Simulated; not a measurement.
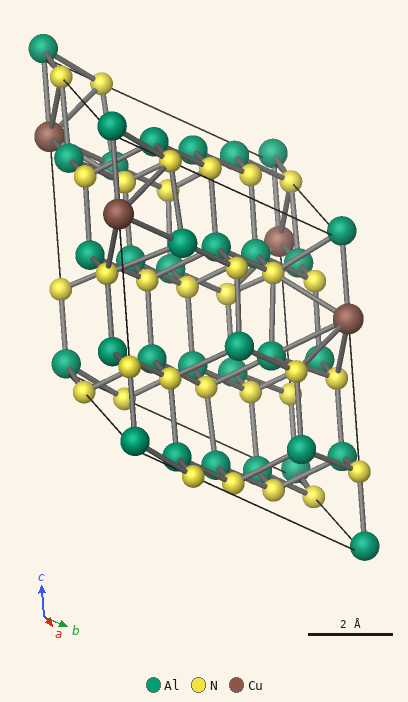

The structure (ball-and-stick view of the cell of the calculation, seen slightly off an axis). An atom can appear more than once, as a periodic image. Near neighbours in the periodic cell (some may lie outside the picture): Al has 4 N at 1.89 to 1.90 Å; Al has 1 Cu at 2.13 Å and 4 N at 1.80 to 2.00 Å; N has 4 Al at 1.89 to 2.00 Å and 1 Cu at 2.21 Å; N has 4 Al at 1.80 to 1.90 Å; Cu has 4 Al at 2.13 Å and 6 N at 2.21 Å.

# Al$_{16}$CuN$_{16}$ (charge +1): single-point calculation (part 1 of 2)

System: Al$_{16}$CuN$_{16}$ (defect cell, 33 atoms in the cell, total charge +1).
Method: DFT, PBE, plane waves, PAW, spin-polarised.

The structure derives from a Materials Project entry.

Input file
```yaml
crystal:
  lattice:
    - [4.4031742003, -4.4031742003, 4.4031742003]
    - [-4.4031742003, 4.4031742003, 4.4031742003]
    - [-4.4031742003, -4.4031742003, -4.4031742003]
  atoms:
    - { symbol: Al, position: [0.2534345964, 0.7528261433, 0.0029092276] }
    - { symbol: Al, position: [0.5015512352, 0.7455144331, 0.7498677342] }
    - { symbol: Al, position: [0.7212413405, 0.7195276779, 0.4707911159] }
    - { symbol: Al, position: [0.0002875974, -0.0014609986, 1.0286894368] }
    - { symbol: Al, position: [0.2796517096, -0.0014566248, 0.7499293399] }
    - { symbol: Al, position: [0.0003972747, 0.7456298777, 0.2510363868] }
    - { symbol: Al, position: [0.7546143046, 0.2516823692, 0.0029520677] }
    - { symbol: Al, position: [0.5015795166, -0.0013901252, 0.4968229725] }
    - { symbol: Al, position: [0.7473558154, -0.0013724217, 0.2509904322] }
    - { symbol: Al, position: [0.0003718088, 0.277827205, 0.7499982858] }
    - { symbol: Al, position: [0.4992173235, 0.49742586, -0.0043538128] }
    - { symbol: Al, position: [0.2533884619, 0.2515843861, 0.5040326749] }
    - { symbol: Al, position: [0.7472772878, 0.4997620333, 0.749814154] }
    - { symbol: Al, position: [0.4991630124, 0.2444098648, 0.2486973867] }
    - { symbol: Al, position: [0.0003804769, 0.4997699775, 0.4968396004] }
    - { symbol: Al, position: [0.2461726353, 0.4974637098, 0.248722009] }
    - { symbol: "N", position: [0.2513532753, -0.0013902061, 0.0007282269] }
    - { symbol: "N", position: [0.5156938844, -0.0013883976, 0.7498749154] }
    - { symbol: "N", position: [0.749518648, -0.0013536705, 0.4989805209] }
    - { symbol: "N", position: [0.0003777355, 0.2495811432, 0.0007526452] }
    - { symbol: "N", position: [0.2512365276, 0.2495056629, 0.7498376974] }
    - { symbol: "N", position: [0.0003560859, -0.00138163, 0.2648759126] }
    - { symbol: "N", position: [0.7503796212, 0.498614199, -0.0001626137] }
    - { symbol: "N", position: [0.5003509685, 0.2485909464, 0.4998553471] }
    - { symbol: "N", position: [0.7503665836, 0.2486539105, 0.2498891718] }
    - { symbol: "N", position: [0.0003546944, 0.5138801689, 0.7498695001] }
    - { symbol: "N", position: [0.5003783966, 0.7486112659, -0.0001303763] }
    - { symbol: "N", position: [0.2503693847, 0.4985934539, 0.4998503256] }
    - { symbol: "N", position: [0.749412789, 0.7476296633, 0.7497781438] }
    - { symbol: "N", position: [0.485169777, 0.4834339985, 0.2346603843] }
    - { symbol: "N", position: [0.0004398916, 0.7477402964, 0.4989635839] }
    - { symbol: "N", position: [0.2503885172, 0.7486430421, 0.2498633405] }
    - { symbol: Cu, position: [0.0006335988, -0.0012637072, 0.7495568346], spin: 2.0 }
  host:
    lattice:
      - [0.0, 2.2015871002, 2.2015871002]
      - [2.2015871002, 0.0, 2.2015871002]
      - [2.2015871002, 2.2015871002, 0.0]
    atoms:
      - { symbol: Al, position: [0.0, 0.0, 0.0] }
      - { symbol: "N", position: [0.75, 0.75, 0.75] }
total_charge: 1
basis:
  ecutwfc: "500 eV"
  xc_grid: 2
  precision: f64
kpoints:
  mp_grid: { grid: [2, 2, 2], shift: [0.5, 0.5, 0.5] }
hamiltonian:
  xc: pbe
scf:
  occupations: { method: gaussian, width: 0.01 }
  eigensolver: { kind: davidson }
output:
  forces: true
  eigenvalues: true
magnetization:
  spin_polarized: true
```

Command:
```bash
dft run input.yaml --threads 4 --pin off --max-ram 10240MiB --backend cpu --events-out ev --progress --plain --runs-dir out
```

What the program printed
```
Engine: dft, x86_64-unknown-linux-gnu
Pseudopotentials: kind: paw
Pseudopotential: Al, paw, valence charge 3, recommended cutoff 420 eV (normal), Al.paw
Pseudopotential: N, paw, valence charge 5, recommended cutoff 420 eV (normal), N.paw
Pseudopotential: Cu, paw, valence charge 19, recommended cutoff 420 eV (normal), Cu.paw
Functional definition: PBE
  parameter kappa = 0.804
  parameter beta = 0.06672455060314922
  exchange = pbe_x(kappa = kappa, mu = beta*pi^2/3)
  correlation = pbe_c(beta = beta)
Crystal: 33 atoms, lattice volume = 341.474 Å³
Basis set: ecut = 500 eV, 8589 PW (Γ), exchange–correlation on 120×120×120 points (8 copies of the dense FFT grid, shifted against one another)
Bands: 107, of which v1, the nominal top of the filled ones, is band 73 counted from 1 (72 counted from 0)
Symmetry: 1 space group operations
Space group: P1 (ITA 1), of the structure as read, at distance tolerance 7.0e-5 Å
Magnetic group: BNS 1.1 (UNI 1), of the structure as read, at distance tolerance 7.0e-5 Å
k-points: 4 of 8 (time reversal used)
Non-local potential: Al, projectors of the file, l = 0: 2, l = 1: 2, l = 2: 1
Non-local potential: N, projectors of the file, l = 0: 2, l = 1: 2, l = 2: 1
Non-local potential: Cu, projectors of the file, l = 0: 3, l = 1: 2, l = 2: 3, l = 3: 1
PAW form: soft (Blöchl's): semilocal exchange-correlation on the pseudo side does not see the compensation charge
PAW one-centre angular grid: Al, 110 points (default); XC on 64 Gauss nodes
PAW one-centre angular grid: N, 110 points (default); XC on 64 Gauss nodes
PAW one-centre angular grid: Cu, 590 points (default); XC on 64 Gauss nodes
Initial density: superposition of atomic densities (chi_scale 0.1, normalization cell, long waves kept (reshape's long-wave potential 0.23 eV rms))
Starting moments: Σ|m| = 2 μB on 1 of 33 sites
Initial wavefunctions: pseudopotential atomic-orbital guess
Functional: x = pbe(κ = 0.804, μ = 0.2195149727645171), c = pbe(β = 0.06672455060314922)
iter 1 solved again at ethr=6.24e-2 eV; its pass at ethr=1.00e-1 eV (dr2=9.10e1 eV) is discarded
SCF iter   1: F=—  HF=-21441.982115 eV  |F-HF|=—  |Δ(HF+E_count)|=         —  Δρ=1.07e-1 (↑7.05e-2 ↓1.07e-1)  dr2=9.09e1  dr2_m=8.19e0  M=0.000 μB ∫|m|=0.159 μB  β_m=0.30  ethr=6.24e-2  ⟨swp⟩=2.0  Hψ=4902  notcnv=0
preconditioner: auto → Resta (q_TF=auto, 2.368 Å⁻¹)  ε∞=3.7  [insulator: Δε(μ)=5.002 eV  Ē_g=14.241 eV  σ=0.010 eV  W_gap=1.00  n_scr=78 (ndim 8)  ℏωp=23.6 eV  f_vac=0.000  D(μ)=0.00/eV (n_scr^D=0)  ε∞_Penn≈3.7]
spin=Collinear: Resta preconditioning applied to the charge; magnetization (m = ρ↑ − ρ↓) channel mixes plain (no charge-response kernel on spin).
SCF iter   2: F=—  HF=-21420.926858 eV  |F-HF|=—  |Δ(HF+E_count)|=    2.11e1  Δρ=5.87e-2 (↑4.19e-2 ↓5.87e-2)  dr2=2.52e1  dr2_m=3.96e0  M=0.000 μB ∫|m|=0.166 μB  β_m=0.30  ethr=6.23e-2  ⟨swp⟩=2.0  Hψ=1712  notcnv=0
SCF iter   3: F=—  HF=-21415.973829 eV  |F-HF|=—  |Δ(HF+E_count)|=    4.95e0  Δρ=3.82e-2 (↑3.82e-2 ↓2.53e-2)  dr2=2.76e0  dr2_m=1.95e0  M=0.000 μB ∫|m|=0.166 μB  β_m=0.30  ethr=1.73e-2  ⟨swp⟩=6.0  Hψ=2550  notcnv=0  defer=6
SCF iter   4: F=—  HF=-21417.049001 eV  |F-HF|=—  |Δ(HF+E_count)|=    1.08e0  Δρ=3.60e-2 (↑1.10e-2 ↓3.60e-2)  dr2=4.03e0  dr2_m=1.09e0  M=0.000 μB ∫|m|=0.091 μB  β_m=0.30  ethr=1.89e-3  ⟨swp⟩=4.9  Hψ=2825  notcnv=0  defer=3
SCF iter   5: F=—  HF=-21415.965026 eV  |F-HF|=—  |Δ(HF+E_count)|=    1.08e0  Δρ=1.95e-2 (↑8.93e-3 ↓1.95e-2)  dr2=6.80e-1  dr2_m=5.42e-1  M=0.000 μB ∫|m|=0.084 μB  β_m=0.30  ethr=1.89e-3  ⟨swp⟩=4.0  Hψ=1864  notcnv=0
SCF iter   6: F=—  HF=-21415.834137 eV  |F-HF|=—  |Δ(HF+E_count)|=   1.31e-1  Δρ=1.41e-2 (↑1.41e-2 ↓5.04e-3)  dr2=2.77e-1  dr2_m=2.73e-1  M=0.000 μB ∫|m|=0.075 μB  β_m=0.30  ethr=4.66e-4  ⟨swp⟩=6.1  Hψ=2746  notcnv=0
SCF iter   7: F=—  HF=-21415.805917 eV  |F-HF|=—  |Δ(HF+E_count)|=   2.82e-2  Δρ=8.95e-3 (↑8.95e-3 ↓5.20e-3)  dr2=5.36e-2  dr2_m=1.54e-1  M=0.000 μB ∫|m|=0.049 μB  β_m=0.30  ethr=1.90e-4  ⟨swp⟩=3.4  Hψ=1755  notcnv=0
Mixer restart at iter 7: flushing history
spin-set hold released at iteration 7 (site moments contracting): the magnetisation degrees of freedom join the quasi-Newton model from the next iteration; the mixer history was flushed
SCF iter   8: F=—  HF=-21415.808461 eV  |F-HF|=—  |Δ(HF+E_count)|=   2.54e-3  Δρ=5.44e-3 (↑5.44e-3 ↓4.79e-3)  dr2=6.91e-3  dr2_m=8.06e-2  M=0.000 μB ∫|m|=0.040 μB  β_m=0.62  ethr=3.67e-5  ⟨swp⟩=5.9  Hψ=2121  notcnv=0
SCF iter   9: F=—  HF=-21415.843919 eV  |F-HF|=—  |Δ(HF+E_count)|=   3.55e-2  Δρ=4.32e-3 (↑4.32e-3 ↓2.41e-3)  dr2=9.38e-2  dr2_m=2.89e-3  M=0.000 μB ∫|m|=0.012 μB  β_m=0.47  ethr=4.73e-6  ⟨swp⟩=6.4  Hψ=2999  notcnv=0
iter 10 solved again at ethr=4.68e-7 eV; its pass at ethr=4.73e-6 eV (dr2=6.84e-4 eV) is discarded
SCF iter  10: F=—  HF=-21415.816269 eV  |F-HF|=—  |Δ(HF+E_count)|=   2.77e-2  Δρ=4.88e-4 (↑1.02e-4 ↓4.88e-4)  dr2=6.84e-4  dr2_m=1.93e-4  M=0.000 μB ∫|m|=0.006 μB  β_m=0.59  ethr=4.68e-7  ⟨swp⟩=2.4  Hψ=4154  notcnv=0  defer=1
SCF iter  11: F=—  HF=-21415.816416 eV  |F-HF|=—  |Δ(HF+E_count)|=   1.47e-4  Δρ=1.65e-4 (↑1.65e-4 ↓1.26e-4)  dr2=2.10e-4  dr2_m=3.97e-6  M=0.000 μB ∫|m|=0.002 μB  β_m=0.70  ethr=4.68e-7  ⟨swp⟩=2.5  Hψ=1462  notcnv=0
SCF iter  12: F=—  HF=-21415.816389 eV  |F-HF|=—  |Δ(HF+E_count)|=   2.70e-5  Δρ=1.51e-5 (↑1.35e-5 ↓1.51e-5)  dr2=2.19e-6  dr2_m=1.45e-7  M=0.000 μB ∫|m|=0.001 μB  β_m=0.85  ethr=1.44e-7  ⟨swp⟩=4.0  Hψ=1580  notcnv=0  defer=1
SCF iter  13: F=—  HF=-21415.816410 eV  |F-HF|=—  |Δ(HF+E_count)|=   2.12e-5  Δρ=1.25e-5 (↑1.25e-5 ↓1.23e-5)  dr2=1.56e-6  dr2_m=1.66e-8  M=0.000 μB ∫|m|=0.000 μB  β_m=0.87  ethr=1.50e-9  ⟨swp⟩=4.8  Hψ=2308  notcnv=0
SCF iter  14: F=—  HF=-21415.816410 eV  |F-HF|=—  |Δ(HF+E_count)|=   7.04e-8  Δρ=5.06e-6 (↑5.06e-6 ↓4.63e-6)  dr2=3.09e-7  dr2_m=1.68e-9  M=0.000 μB ∫|m|=0.000 μB  β_m=0.75  ethr=1.07e-9  ⟨swp⟩=3.5  Hψ=1734  notcnv=0
SCF iter  15: F=—  HF=-21415.816410 eV  |F-HF|=—  |Δ(HF+E_count)|=   6.06e-8  Δρ=8.71e-7 (↑8.71e-7 ↓8.68e-7)  dr2=7.67e-9  dr2_m=4.58e-10  M=0.000 μB ∫|m|=0.000 μB  β_m=0.88  ethr=2.11e-10  ⟨swp⟩=3.0  Hψ=1735  notcnv=0
SCF iter  16: F=-21415.816410 eV  HF=-21415.816410 eV  |F-HF|=1.66e-9  |Δ(HF+E_count)|=   8.49e-9  Δρ=4.47e-7 (↑3.53e-7 ↓4.47e-7)  dr2=2.13e-9  dr2_m=3.27e-11  M=0.000 μB ∫|m|=0.000 μB  ethr=6.59e-12 (applied; sched 5.25e-12)  ⟨swp⟩=4.0  Hψ=2212  notcnv=0
SCF 1 converged in 16 iterations: F = -21415.816410 eV  dr2 = 2.13e-9
  Residual-converged pass: ⟨swp⟩=1.5  Hψ=868  notcnv=0  max |occ|·‖R‖ = 6.7e-6 eV (tolerance 6.7e-6 eV)  dr2=2.13e-9  dr2_m=3.24e-11  dr2_onsite=1.75e-10  max |Δocc| = 0.0e0
  greatest PAW one-centre occupation: 1.000 electrons in one spin orbital (limit 2), on the Cu atom at site 32 (counted from 0), in its partial waves of l = 0
```

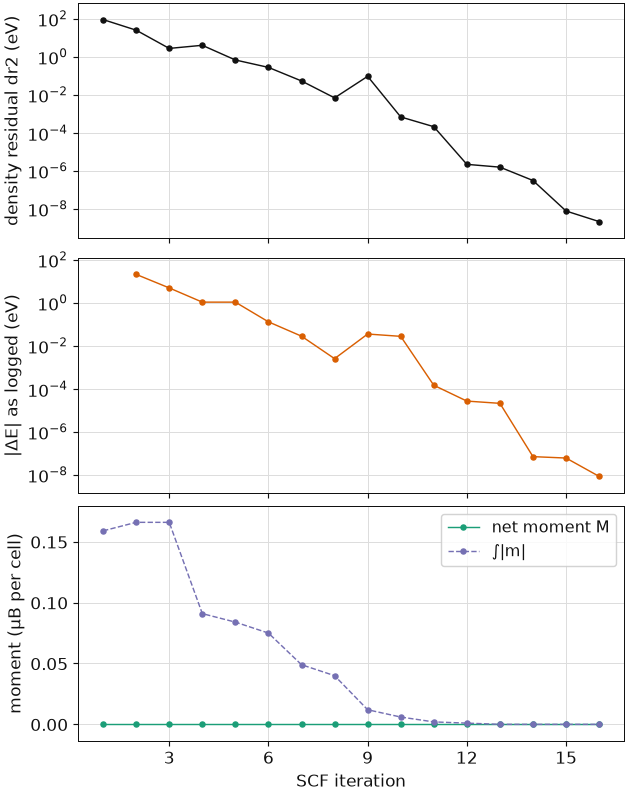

Convergence of the self-consistent field: density residual dr2, size of the energy change and magnetic moment against the SCF iteration. The residual comes down, with one marked jump up, by a factor of about 15, at step 9. The net moment stays at 0.0 μB per cell, and ∫|m| falls to zero.

```
WARN: the starting moments were not kept: the SCF closed with an absolute magnetisation of 7.0e-6 μB, where they sum to 2 μB in size (1 site). That is at most 0.1 of that sum. Measured as dr2_m measures the in/out step, that magnetisation stands 3.9e-12 eV from none, at or under the dr2_threshold of 1.0e-7 eV: it is no larger than a step whose dr2_m would equal this threshold. The system may hold no moment; this SCF shows only that its start led to no more than that. To try another start: raise the starting moments (crystal.atoms[].spin, magnetization.per_species, magnetization.initial_magnetization, or on a non-collinear deck that types none of these the spinor_matrix: blocks that start its atoms; where the total moment is fixed, keep their sum and leave initial_magnetization as it is; typed ones take the place of any that the run laid by itself, positive ones on a crystal's lanthanoids without a Hubbard term where scf.initial_density.shell_occupations: [] is typed) or, if the notice of its spin-set hold's release reads "site moments contracting" or "site moments show no strong build", lengthen the hold (scf.mixing.spin_hold: { on: { confirm: 4 } }). Each may lead to a state that holds a moment. A second SCF, from the converged charge density, with the starting moments and any scf.initial_density.shell_occupations laid on it anew, would have followed, and was not run: the deck does not ask for one (magnetization.retry_lost_moments is false, the default). To let it run, set magnetization.retry_lost_moments: true and run the deck again, where that key's refused combinations let it; where memory then withholds it, that run's warning says so.
SCF converged after 16 iterations
Magnetization: 0.0000 μB (73.0000 up, 73.0000 down)
Absolute magnetization: 0.0000 μB (∫|ρ↑−ρ↓|, with the PAW one-centre terms)
Spin contamination: 0.0000 ħ² per cell (⟨S²⟩ above its minimum at these occupations)
```

The run behind this (33 atoms in its input) took 19 s of wall time on 4 threads of Intel Xeon 6975P-C (Granite Rapids), with a peak memory of 1.4 GiB. The machine was shared, and the program was a development build.
